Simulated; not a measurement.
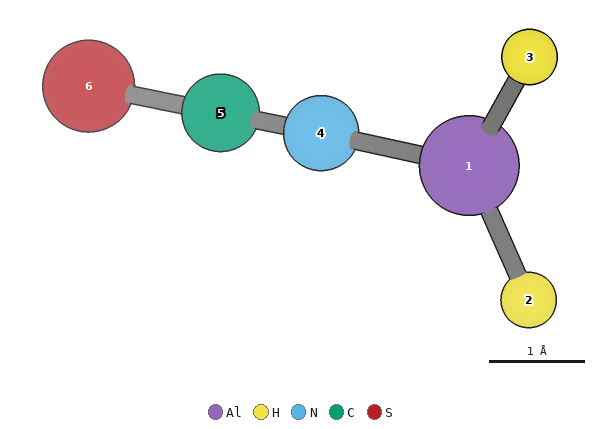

**Figure 1.** The input geometry (ball-and-stick view, seen at a tilt; atoms are numbered from 1 in the order of the input). Sticks mark near contacts.

CH2AlNS: molecular dynamics

System: CH2AlNS (AlH2(NCS)).
Method: RKS BLYP-d4/6-31G*.

The geometry comes from this level: r2SCAN-D4/def2-TZVP. Figures and captions count atoms from 1; the log counts them from 0 in places.

## Output
```
Functional definition: BLYP
  name "BLYP"
  cite "Becke, Phys. Rev. A 38, 3098 (1988) doi:10.1103/PhysRevA.38.3098"
  cite "Lee, Yang & Parr, Phys. Rev. B 37, 785 (1988) doi:10.1103/PhysRevB.37.785"
  parameter beta = 0.0042
  parameter a = 0.04918
  parameter b = 0.132
  parameter c = 0.2533
  parameter d = 0.349
  exchange = b88_x(beta = beta)
  correlation = lyp_c(a = a, b = b, c = c, d = d)
these checks for a lower state are left out or cut short: starts
841 factors; their error is unknown
mean field evaluation 1: about -19980.5139 eV, gradient 6.9e1 eV
mean field evaluation 2: about -19924.4472 eV, gradient 1.5e2 eV
mean field evaluation 4: about -19989.7881 eV, gradient 2.1e1 eV
mean field evaluation 8: about -19990.9343 eV, gradient 4.1e-2 eV
mean field evaluation 16: about -19990.9038 eV, gradient 2.2e-5 eV
mean field -19990.90379812 eV, -734.6521642597 hartree, gradient 2.2e-5 eV, S^2 0.000000; 0 other end points of the search recorded, 0 dependent functions left out
the calculation of the forces begins
reference -19990.90417825 eV, -734.6521782290 hartree; 22, 22 occupied and 50, 50 virtual orbitals, 841 factors
md step     0: t =     0.00 fs  T =   583.3 K  F+E_penalty+E_count = -19991.18184507 eV  E_kin = 0.452410 eV  (25 SCF iters)
these checks for a lower state are left out or cut short: starts, cluster_reference, orbital_swaps, neighbouring_geometries, increment
841 factors; their error is unknown
mean field -19990.89849003 eV, -734.6519691910 hartree, gradient 1.5e-5 eV, S^2 0.000000; 0 other end points of the search recorded, 0 dependent functions left out
[... from here on the field's lines of each further geometry are left out, up to the last ...]
md step     1: t =     0.50 fs  T =   541.7 K  F+E_penalty+E_count = -19991.17647797 eV  E_kin = 0.420084 eV  (30 SCF iters, 3 dispersion substeps)
md step     2: t =     1.00 fs  T =   520.7 K  F+E_penalty+E_count = -19991.16507607 eV  E_kin = 0.403846 eV  (30 SCF iters, 3 dispersion substeps)
md step     3: t =     1.50 fs  T =   510.5 K  F+E_penalty+E_count = -19991.14801581 eV  E_kin = 0.395903 eV  (30 SCF iters, 3 dispersion substeps)
md step     4: t =     2.00 fs  T =   463.8 K  F+E_penalty+E_count = -19991.12662586 eV  E_kin = 0.359678 eV  (29 SCF iters, 3 dispersion substeps)
md step     5: t =     2.50 fs  T =   424.0 K  F+E_penalty+E_count = -19991.10345598 eV  E_kin = 0.328868 eV  (29 SCF iters, 3 dispersion substeps)
md step     6: t =     3.00 fs  T =   389.2 K  F+E_penalty+E_count = -19991.08100181 eV  E_kin = 0.301872 eV  (30 SCF iters, 3 dispersion substeps)
md step     7: t =     3.50 fs  T =   370.6 K  F+E_penalty+E_count = -19991.06052957 eV  E_kin = 0.287410 eV  (29 SCF iters, 3 dispersion substeps)
md step     8: t =     4.00 fs  T =   347.3 K  F+E_penalty+E_count = -19991.04157580 eV  E_kin = 0.269379 eV  (29 SCF iters, 3 dispersion substeps)
md step     9: t =     4.50 fs  T =   326.8 K  F+E_penalty+E_count = -19991.02526574 eV  E_kin = 0.253451 eV  (29 SCF iters, 3 dispersion substeps)
md step    10: t =     5.00 fs  T =   294.7 K  F+E_penalty+E_count = -19991.01281782 eV  E_kin = 0.228594 eV  (30 SCF iters, 3 dispersion substeps)
md step    11: t =     5.50 fs  T =   271.1 K  F+E_penalty+E_count = -19991.00535791 eV  E_kin = 0.210250 eV  (30 SCF iters, 3 dispersion substeps)
md step    12: t =     6.00 fs  T =   250.6 K  F+E_penalty+E_count = -19991.00218818 eV  E_kin = 0.194365 eV  (30 SCF iters, 3 dispersion substeps)
md step    13: t =     6.50 fs  T =   276.6 K  F+E_penalty+E_count = -19991.00099925 eV  E_kin = 0.214554 eV  (30 SCF iters, 3 dispersion substeps)
md step    14: t =     7.00 fs  T =   298.3 K  F+E_penalty+E_count = -19991.00060230 eV  E_kin = 0.231356 eV  (30 SCF iters, 3 dispersion substeps)
the calculation of the forces begins
reference -19990.72380555 eV, -734.6455496546 hartree; 22, 22 occupied and 50, 50 virtual orbitals, 841 factors
these checks for a lower state are left out or cut short: starts
841 factors; their error is unknown
mean field -19990.72342417 eV, -734.6455356391 hartree, gradient 1.9e-5 eV, S^2 0.000000; 0 other end points of the search recorded, 0 dependent functions left out
the calculation of the forces begins
reference -19990.72380555 eV, -734.6455496546 hartree; 22, 22 occupied and 50, 50 virtual orbitals, 841 factors
md step    15: t =     7.50 fs  T =   314.9 K  F+E_penalty+E_count = -19991.00056183 eV  E_kin = 0.244200 eV  (12 SCF iters, 3 dispersion substeps)
```

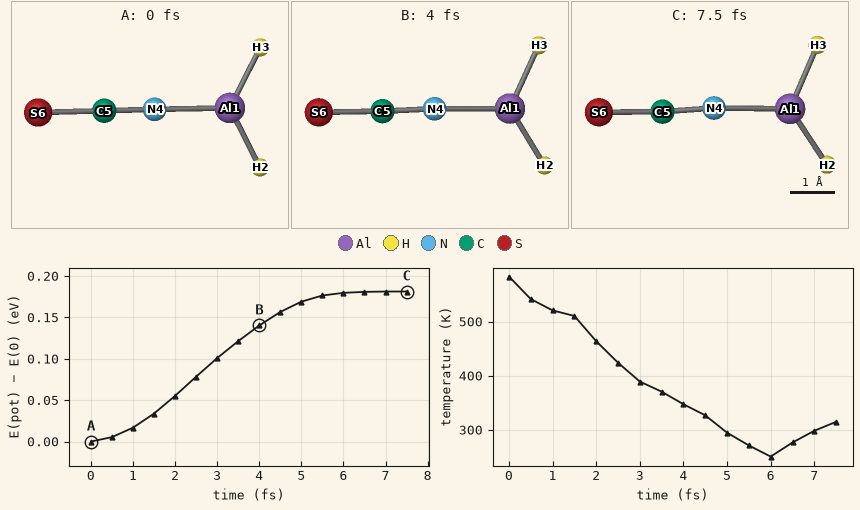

**Figure 2.** Frames of the molecular dynamics (ball-and-stick, seen at a tilt) above the curves, on which the letters mark them. The trajectory kept here has 16 frames over 7.5 fs. The temperature starts at 583 K, ranges from 251 to 583 K and averages 298 K over the second half. The potential energy ends 0.181 eV above its first value. After an unweighted best fit of the last frame on the first, the root-mean-square displacement is 0.09 Å, and H2 has moved furthest (0.14 Å).

```
Total energy: -19991.00094321 eV, -734.6557342758 hartree
Atom 0 at     0.658109     1.141600    -0.003852 Å, force    -0.544963     0.348678    -0.088082 eV/Å
Atom 1 at     2.247836     1.258517     0.007810 Å, force    -0.088225    -0.254118     0.035759 eV/Å
Atom 2 at    -0.301160     2.436661    -0.085255 Å, force     0.239673    -0.230591     0.046087 eV/Å
Atom 3 at    -0.293705    -0.405328     0.049889 Å, force     1.190492     1.260870    -0.380936 eV/Å
Atom 4 at    -0.813932    -1.483214    -0.074362 Å, force     0.875967     2.051914     0.585861 eV/Å
Atom 5 at    -1.592481    -2.795745     0.009119 Å, force    -1.672943    -3.176753    -0.198690 eV/Å
Dipole moment:     0.254069     0.266501    -0.004592 e Å
Checks for a lower state left out: starts
```

## Trajectory as extended XYZ (Å, eV, eV/Å), 15 of the 16 frames kept, from step=0 to step=15
```
6
Properties=species:S:1:pos:R:3:forces:R:3 step=0 time_fs=0.0 energy=-19991.18184 temperature=583.3
Al    0.6560    1.1352    0.0005    0.2150   0.3715  -0.0086
H     2.2263    1.0508    0.0466    0.1769  -0.0167   0.0074
H    -0.1924    2.4595   -0.0383   -0.1022   0.1454  -0.0024
N    -0.2393   -0.4031   -0.0163    0.5423   0.9491  -0.0063
C    -0.8346   -1.4404   -0.0039   -0.2148  -0.3772   0.0004
S    -1.6160   -2.8019    0.0114   -0.6171  -1.0720   0.0094
6
Properties=species:S:1:pos:R:3:forces:R:3 step=1 time_fs=0.5 energy=-19991.17648 temperature=541.7
Al    0.6563    1.1354    0.0005    0.1011   0.3898  -0.0152
H     2.2264    1.0684    0.0424    0.1939  -0.0355   0.0092
H    -0.2022    2.4590   -0.0395   -0.0620   0.0933   0.0009
N    -0.2423   -0.4032   -0.0110    0.3787   0.6037  -0.0269
C    -0.8361   -1.4473   -0.0086    0.2179   0.4061   0.0391
S    -1.6138   -2.8000    0.0111   -0.8295  -1.4574  -0.0071
6
Properties=species:S:1:pos:R:3:forces:R:3 step=2 time_fs=1.0 energy=-19991.16508 temperature=520.7
Al    0.6567    1.1356    0.0002    0.0121   0.4151  -0.0205
H     2.2283    1.0871    0.0391    0.1823  -0.0534   0.0101
H    -0.2132    2.4583   -0.0417   -0.0173   0.0376   0.0040
N    -0.2452   -0.4031   -0.0056    0.2471   0.3065  -0.0540
C    -0.8371   -1.4535   -0.0131    0.6068   1.1162   0.0820
S    -1.6118   -2.7982    0.0107   -1.0310  -1.8220  -0.0216
6
Properties=species:S:1:pos:R:3:forces:R:3 step=3 time_fs=1.5 energy=-19991.14802 temperature=510.5
Al    0.6569    1.1359   -0.0001   -0.0718   0.4452  -0.0270
H     2.2298    1.1061    0.0352    0.1731  -0.0722   0.0115
H    -0.2236    2.4579   -0.0437    0.0248  -0.0155   0.0077
N    -0.2481   -0.4028   -0.0004    0.1183   0.0106  -0.0881
C    -0.8380   -1.4594   -0.0181    0.9826   1.8082   0.1310
S    -1.6099   -2.7965    0.0102   -1.2271  -2.1764  -0.0350
6
Properties=species:S:1:pos:R:3:forces:R:3 step=4 time_fs=2.0 energy=-19991.12663 temperature=463.8
Al    0.6572    1.1361   -0.0005   -0.1663   0.4782  -0.0333
H     2.2301    1.1233    0.0306    0.1779  -0.0899   0.0131
H    -0.2332    2.4582   -0.0452    0.0677  -0.0698   0.0112
N    -0.2511   -0.4023    0.0051    0.0097  -0.2518  -0.1283
C    -0.8386   -1.4648   -0.0232    1.3217   2.4426   0.1847
S    -1.6082   -2.7950    0.0096   -1.4108  -2.5093  -0.0474
6
Properties=species:S:1:pos:R:3:forces:R:3 step=5 time_fs=2.5 energy=-19991.10346 temperature=424.0
Al    0.6573    1.1363   -0.0011   -0.2401   0.5073  -0.0374
H     2.2315    1.1390    0.0267    0.1632  -0.1055   0.0138
H    -0.2428    2.4586   -0.0466    0.1109  -0.1225   0.0142
N    -0.2543   -0.4020    0.0104   -0.0609  -0.4468  -0.1717
C    -0.8389   -1.4696   -0.0283    1.6030   2.9770   0.2397
S    -1.6066   -2.7938    0.0089   -1.5760  -2.8094  -0.0586
6
Properties=species:S:1:pos:R:3:forces:R:3 step=6 time_fs=3.0 energy=-19991.08100 temperature=389.2
Al    0.6574    1.1364   -0.0013   -0.2867   0.5283  -0.0421
H     2.2340    1.1545    0.0237    0.1298  -0.1219   0.0147
H    -0.2515    2.4581   -0.0485    0.1468  -0.1650   0.0173
N    -0.2575   -0.4019    0.0156   -0.0874  -0.5626  -0.2152
C    -0.8387   -1.4737   -0.0333    1.8114   3.3828   0.2945
S    -1.6047   -2.7931    0.0083   -1.7137  -3.0616  -0.0692
6
Properties=species:S:1:pos:R:3:forces:R:3 step=8 time_fs=4.0 energy=-19991.04158 temperature=347.3
Al    0.6574    1.1363   -0.0018   -0.3746   0.5380  -0.0580
H     2.2371    1.1828    0.0173    0.0836  -0.1536   0.0198
H    -0.2678    2.4538   -0.0562    0.1965  -0.2137   0.0257
N    -0.2650   -0.4020    0.0257   -0.0419  -0.6263  -0.2980
C    -0.8368   -1.4804   -0.0431    2.0452   3.8859   0.4005
S    -1.6015   -2.7924    0.0075   -1.9088  -3.4302  -0.0901
6
Properties=species:S:1:pos:R:3:forces:R:3 step=9 time_fs=4.5 energy=-19991.02527 temperature=326.8
Al    0.6572    1.1366   -0.0019   -0.4166   0.5307  -0.0648
H     2.2385    1.1953    0.0166    0.0576  -0.1677   0.0222
H    -0.2758    2.4515   -0.0611    0.2201  -0.2349   0.0297
N    -0.2690   -0.4024    0.0304    0.0363  -0.5580  -0.3346
C    -0.8350   -1.4830   -0.0479    2.0759   3.9886   0.4480
S    -1.6001   -2.7923    0.0073   -1.9734  -3.5587  -0.1005
6
Properties=species:S:1:pos:R:3:forces:R:3 step=10 time_fs=5.0 energy=-19991.01282 temperature=294.7
Al    0.6571    1.1370   -0.0018   -0.4550   0.5209  -0.0710
H     2.2404    1.2079    0.0167    0.0247  -0.1827   0.0242
H    -0.2837    2.4497   -0.0659    0.2442  -0.2583   0.0338
N    -0.2731   -0.4031    0.0343    0.1614  -0.3997  -0.3632
C    -0.8328   -1.4849   -0.0527    2.0312   3.9533   0.4876
S    -1.5987   -2.7924    0.0072   -2.0064  -3.6336  -0.1113
6
Properties=species:S:1:pos:R:3:forces:R:3 step=11 time_fs=5.5 energy=-19991.00536 temperature=271.1
Al    0.6570    1.1375   -0.0021   -0.4943   0.5084  -0.0748
H     2.2418    1.2199    0.0163    0.0000  -0.1978   0.0257
H    -0.2901    2.4482   -0.0697    0.2631  -0.2775   0.0369
N    -0.2772   -0.4038    0.0378    0.3234  -0.1676  -0.3839
C    -0.8299   -1.4859   -0.0574    1.9062   3.7732   0.5198
S    -1.5975   -2.7926    0.0075   -1.9983  -3.6387  -0.1237
6
Properties=species:S:1:pos:R:3:forces:R:3 step=12 time_fs=6.0 energy=-19991.00219 temperature=250.6
Al    0.6572    1.1383   -0.0026   -0.5216   0.4828  -0.0777
H     2.2432    1.2302    0.0151   -0.0231  -0.2119   0.0274
H    -0.2946    2.4464   -0.0734    0.2709  -0.2835   0.0395
N    -0.2812   -0.4045    0.0410    0.5158   0.1301  -0.3953
C    -0.8264   -1.4861   -0.0617    1.7131   3.4674   0.5445
S    -1.5964   -2.7929    0.0080   -1.9551  -3.5850  -0.1384
6
Properties=species:S:1:pos:R:3:forces:R:3 step=13 time_fs=6.5 energy=-19991.00100 temperature=276.6
Al    0.6575    1.1393   -0.0030   -0.5358   0.4392  -0.0819
H     2.2449    1.2399    0.0131   -0.0467  -0.2260   0.0301
H    -0.2973    2.4435   -0.0778    0.2656  -0.2729   0.0422
N    -0.2853   -0.4051    0.0439    0.7382   0.4942  -0.3963
C    -0.8226   -1.4855   -0.0659    1.4664   3.0576   0.5612
S    -1.5951   -2.7935    0.0084   -1.8878  -3.4921  -0.1553
6
Properties=species:S:1:pos:R:3:forces:R:3 step=14 time_fs=7.0 energy=-19991.00060 temperature=298.3
Al    0.6578    1.1403   -0.0034   -0.5515   0.3960  -0.0861
H     2.2460    1.2494    0.0104   -0.0627  -0.2397   0.0332
H    -0.3001    2.4400   -0.0817    0.2572  -0.2564   0.0448
N    -0.2894   -0.4055    0.0468    0.9693   0.8824  -0.3908
C    -0.8184   -1.4845   -0.0702    1.1799   2.5709   0.5746
S    -1.5938   -2.7944    0.0087   -1.7923  -3.3533  -0.1756
6
Properties=species:S:1:pos:R:3:forces:R:3 step=15 time_fs=7.5 energy=-19991.00056 temperature=314.9
Al    0.6581    1.1416   -0.0039   -0.5450   0.3487  -0.0881
H     2.2478    1.2585    0.0078   -0.0882  -0.2541   0.0358
H    -0.3012    2.4367   -0.0853    0.2397  -0.2306   0.0461
N    -0.2937   -0.4053    0.0499    1.1905   1.2609  -0.3809
C    -0.8139   -1.4832   -0.0744    0.8760   2.0519   0.5859
S    -1.5925   -2.7957    0.0091   -1.6729  -3.1768  -0.1987
```

The run was set up as follows.

## The input
```yaml
crystal:
  periodic: [false, false, false]
  atoms:
    - {symbol: Al, position_ang: [0.656011, 1.135239, 0.000540]}
    - {symbol: H, position_ang: [2.226293, 1.050767, 0.046581]}
    - {symbol: H, position_ang: [-0.192383, 2.459476, -0.038310]}
    - {symbol: N, position_ang: [-0.239283, -0.403137, -0.016318]}
    - {symbol: C, position_ang: [-0.834629, -1.440399, -0.003922]}
    - {symbol: S, position_ang: [-1.615999, -2.801947, 0.011430]}
basis:
  gaussian: {orbitals: "6-31G*"}
hamiltonian: {xc: {name: BLYP}, dispersion: d4}
md: {timestep: 0.5 fs, n_steps: 15, ensemble: nvt_langevin, temperature: 700, initial_velocities: maxwell_boltzmann, friction: 0.01, seed: 361}
scf: {omitted_lower_state_checks: [starts]}
```

Run as:
```bash
dft run in.yaml --threads 4 --pin off --events-out ev --progress --plain --max-ram 3916MiB
```

## Summary

| quantity | value |
| --- | --- |
| outcome | finished |
| mean temperature over the second half | 298 K |
| trajectory | 15 steps, 7.5 fs |
| ensemble | nvt_langevin |
| temperature in the input | 700 K |
| time step | 0.5 fs |
| potential energy (last step) | −19991.0009 eV |
| mean-field energy (last step) | −19990.7238 eV |
| dispersion energy (last step) | −0.2771 eV |
| SCF solution under orbital rotations (last step) | stable |
| largest force (length of the vector) (last step) | 3.596 eV/Å |
| dipole moment (last step) | 1.77 D |
| hardware | 4 threads of Arm Neoverse V1, 95 GiB of memory available, shared host |
| wall time | 9.5 s (CPU time 34 s) |
| peak memory | 0.13 GiB |

So short a trajectory is not equilibrated. The logged temperature at the start can lie below the typed one, since it is counted over all degrees of freedom. The mean temperature stays far from the 700 K of the thermostat over the second half: the run isn't equilibrated.
